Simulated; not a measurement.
# YVO3: the spin model worked by hand

Given the computed couplings of YVO3, work out by hand what they imply, and check the program's own numbers.

Method: PBEsol with U = 3.2 eV on V d; plane-wave spin-polarised DFT, collinear, default PAW files, exchange couplings from one run's states.

**What experiment says.**

For YVO3, orthorhombic perovskite (Pbnm) (floating-zone single crystal), “Magnetization reversal in the orthovanadate RVO3 compounds (R = La, Nd, Sm, Gd, Er and Y): Inhomogeneities caused by defects in the orbital sector of quasi-one-dimensional orbital systems” (2007, arxiv:cond-mat/0702527) gives, by heat capacity: ordering temperature (antiferromagnetic spin ordering of V (Neel temperature)) 115 K [Spin order sets in below the orbital ordering temperature, so not in the undistorted …].

In doubt: warnings of the run leave room for a lower electronic state (in some of the runs), so energies may not be the lowest and differences between runs may mislead; couplings from runs with rigid moments are approximate, which bears on exchange couplings and what follows from them.

### 1. Starting point

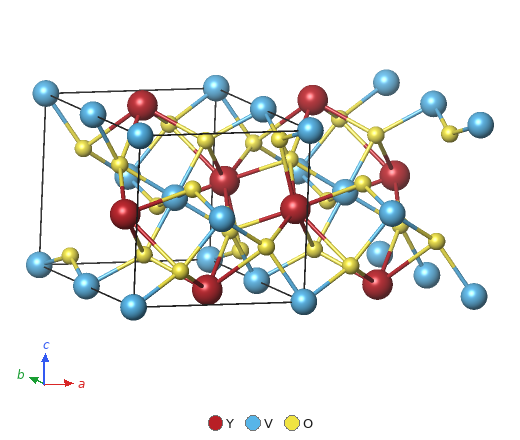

The cell as given, slightly off an axis (yttrium red, vanadium blue, oxygen yellow). 2×1×1 cells are drawn. Bonds to atoms that aren't drawn are left out. Some periodic images of atoms are drawn too.

### 2. Given

input.yaml reads:

```yaml
crystal:
  lattice:
    - [5.58868, 0.0, 0.0]
    - [0.0, 7.5503, 0.0]
    - [0.0, 0.0, 5.28164]
  atoms:
    - { symbol: "Y", position: [0.42944, 0.75, 0.97859] }
    - { symbol: "Y", position: [0.57056, 0.25, 0.02141] }
    - { symbol: "Y", position: [0.07056, 0.25, 0.47859] }
    - { symbol: "Y", position: [0.92944, 0.75, 0.52141] }
    - { symbol: V, position: [0.0, 0.0, 0.0], spin: 1.5 }
    - { symbol: V, position: [0.0, 0.5, 0.0], spin: -1.5 }
    - { symbol: V, position: [0.5, 0.0, 0.5], spin: -1.5 }
    - { symbol: V, position: [0.5, 0.5, 0.5], spin: 1.5 }
    - { symbol: O, position: [0.9614, 0.25, 0.88757] }
    - { symbol: O, position: [0.0386, 0.75, 0.11243] }
    - { symbol: O, position: [0.5386, 0.75, 0.38757] }
    - { symbol: O, position: [0.4614, 0.25, 0.61243] }
    - { symbol: O, position: [0.29958, 0.0571, 0.18691] }
    - { symbol: O, position: [0.70042, 0.5571, 0.81309] }
    - { symbol: O, position: [0.20042, 0.9429, 0.68691] }
    - { symbol: O, position: [0.79958, 0.4429, 0.31309] }
    - { symbol: O, position: [0.70042, 0.9429, 0.81309] }
    - { symbol: O, position: [0.29958, 0.4429, 0.18691] }
    - { symbol: O, position: [0.79958, 0.0571, 0.31309] }
    - { symbol: O, position: [0.20042, 0.5571, 0.68691] }
magnetization:
  spin_polarized: true
kpoints:
  mp_grid: { grid: [6, 4, 6] }
  band_path:
    path:
      - [0.0, 0.0, 0.0]
      - [0.5, 0.0, 0.0]
      - [0.5, 0.5, 0.0]
      - [0.0, 0.0, 0.0]
      - [0.0, 0.0, 0.5]
      - [0.5, 0.5, 0.5]
      - [0.0, 0.5, 0.0]
    npoints: 11
hamiltonian:
  xc: pbesol
  hubbard:
    sites: [{ species: V, l: d, u_eff: 3.2, starting_ns: occupation_matrices }]
    projectors: ortho-atomic
scf:
  occupations: { method: fermi_dirac, width: 0.05 }
  lower_state_search: "off"
output:
  write_bands: true
  eigenstates:
    nscf_kmesh: { grid: [6, 4, 6] }
    top_band: c168
    exchange_couplings: { magnetic: [{ species: V }] }
checkpoint:
  read: ground.run
```

On the command line:

```
dft run input.yaml --threads 32 --pin off --max-ram 92160MiB --backend cuda --events-out ev --progress --plain --runs-dir out --max-vram 78GiB
```

Numbers of over 12 decimals in the logs are rounded to 6 here.

Output:

```text
[...]
k-point 55 ↓: bands = ["-52.3942", "-52.3942", "-50.6047", "-50.6047", "-29.0327", "-29.0327", "-29.0316", "-29.0316", "-26.5027", "-26.5027", "-26.4893", "-26.4893", "-26.1133", "-26.1133", "-25.0183", "-25.0183", "-24.9392", "-24.9392", "-23.8692", "-23.8692", "-9.8237", "-9.8237", "-9.8220", "-9.8220", "-9.3434", "-9.3434", "-9.3405", "-9.3405", "-9.1069", "-9.1069", "-9.1030", "-9.1030", "-5.4209", "-5.4209", " [...]
Occupation matrices written to <dir>
[key lines of the parts left out:]
SCF converged after 14 iterations
```

Elapsed: 55 s, on 1 × NVIDIA GB200 with 32 threads of Arm Neoverse V2, shared host; peak memory 5.6 GiB; 8 min of CPU time.

This run about the antiferromagnetic state, at constrained moments, gave the couplings below. The convention is E = −Σ J_ij e_i·e_j over ordered pairs of unit vectors, so every pair counts twice and J > 0 favours parallel moments. The V atoms that carry the moments see the same couplings, so one of them stands for all; s is +1 for neighbours whose moment is parallel in this state and −1 for opposed ones.

```
distance (Å)  neighbours z   s  J (meV)
        3.78             2  -1    -2.11
        3.84             4  -1    -2.64
```

Shells beyond 3.84 Å are left out: from this cut on the running sum stays, over the next shells, within 2.5 % of the sum out to 8.6 Å, so closeness to the program's value is partly built in; the exercise shows the formula.

### 3. Mean-field temperature

In mean field each spin sees h = 2 J₀ m along its own direction, with J₀ = Σ z s J (the 2 comes from counting each pair twice). For classical unit spins m = coth x − 1/x with x = h/k_BT, which is x/3 for small x, so order sets in at k_BT = 2 J₀/3.

| distance (Å) | z × s × J | term (meV) | running J₀ (meV) | 2 J₀/3k_B (K) |
| --- | --- | --- | --- | --- |
| 3.78 | 2 × (-1) × (-2.11) | 4.22 | 4.22 | 32.6 |
| 3.84 | 4 × (-1) × (-2.64) | 10.6 | 14.8 | 114 |

With k_B = 0.08617 meV/K: T = 2 × 14.78 / (3 × 0.08617) = 114 K. The program, summing all shells, gives 112 K.

### 4. A check against total energies

The energy of a collinear order is −Σ z s J a spin, with the signs s of that order. Summed by program over every pair out to 8.6 Å, against the free energies of self-consistent runs at a smearing of 0.05 eV (meV a magnetic atom, above «antiferro +−−+»; q in fractions of the reciprocal vectors of the smallest cell):

| typed order | from the couplings | self-consistent | largest moment (μB) |
| --- | --- | --- | --- |
| antiferro ++−− | 8.52 | 5.15 | 1.47 |
| antiferro q=(1/2,0,1/2) +−−++−−+ | 9.47 | 8.31 | 1.49 |
| antiferro q=(1/2,0,0) +−+−+−+− | 18.0 | 16.3 | 1.48 |
| ferro ++++ | 29.7 | 27.9 | 1.50 |

### 5. Summary of results

* J₀ from the table: 14.8 meV
* mean-field temperature by hand: 114 K
* mean-field temperature of the program: 112 K

The table gives J₀ = 14.8 meV and a mean-field temperature of 114 K, 2.2 % from the program's value. Summed by distance, the neighbours at 3.84 Å support the order most, with 10.6 meV. The couplings miss the energies of the other orders by up to 65 %; leaving out the last 1 Å of pairs moves the sums by up to 0.141 meV. Fluctuations lower the estimate: 73.8 K by Tyablikov, against 112 K in mean field. Possible causes of the miss against experiment: the U used is a customary value (see the range over U); classical spins order lower than quantum ones.

**Limits.** The temperatures are classical; the common factor (S+1)/S = 2 would raise each of them, so which level comes nearest to experiment can rest on a cancellation. Couplings at another state differ pair by pair by 30 % of their summed size (both at rigid moments); this tests the other formula, not the couplings tabled. In sibling runs with other settings (the kind of rotation, the Hubbard U, the functional and Hund's J; 2 of 6 at rigid moments) the mean-field temperature, where this order stays the lowest by its couplings, runs from 90.7 to 135 K; it is not, or not firmly, in 2 (U = 0 and U = 3.9 eV, J = 0.7 eV on V d). This exercise is set only for crystals whose listed pairs give the program's mean-field value within 4 %, so that agreement is no test of the method. Temperatures are for classical spins of fixed length. The cell is a database entry; whether it is the phase that this substance takes at low temperature was not checked, so the results belong to this structure alone. The program's own search for lower states was off in the run that this rests on.

Computed beside measured:

```
                quantity  measured  mean field, by hand     Tyablikov
ordering temperature (K)       115         114 (-0.6 %)  74 (-35.8 %)
```

Measured values from arxiv:cond-mat/0702527 (2007).

**Verdict.** For the ordering temperature, of the levels listed nearest comes mean field, by hand (-0.6 %) and farthest Tyablikov (-35.8 %). No cell relaxation is part of this session.

[Logs and program files are shortened in this print: banners, set-up blocks, solver, clock and traceback lines can be left out without a mark of their own.]

[Logs are printed without paths, hosts, clocks, repeated set-up lines and the standing remarks that a program may print on its own settings, such as how far it seeks lower states.]

[Hosts, paths, dates, database ids (printed as entryN), source tags and the programs' standing remarks are cut or masked in the printed files.]

[Where a cell is said to come from a database of computed structures, the database is the Materials Project.]
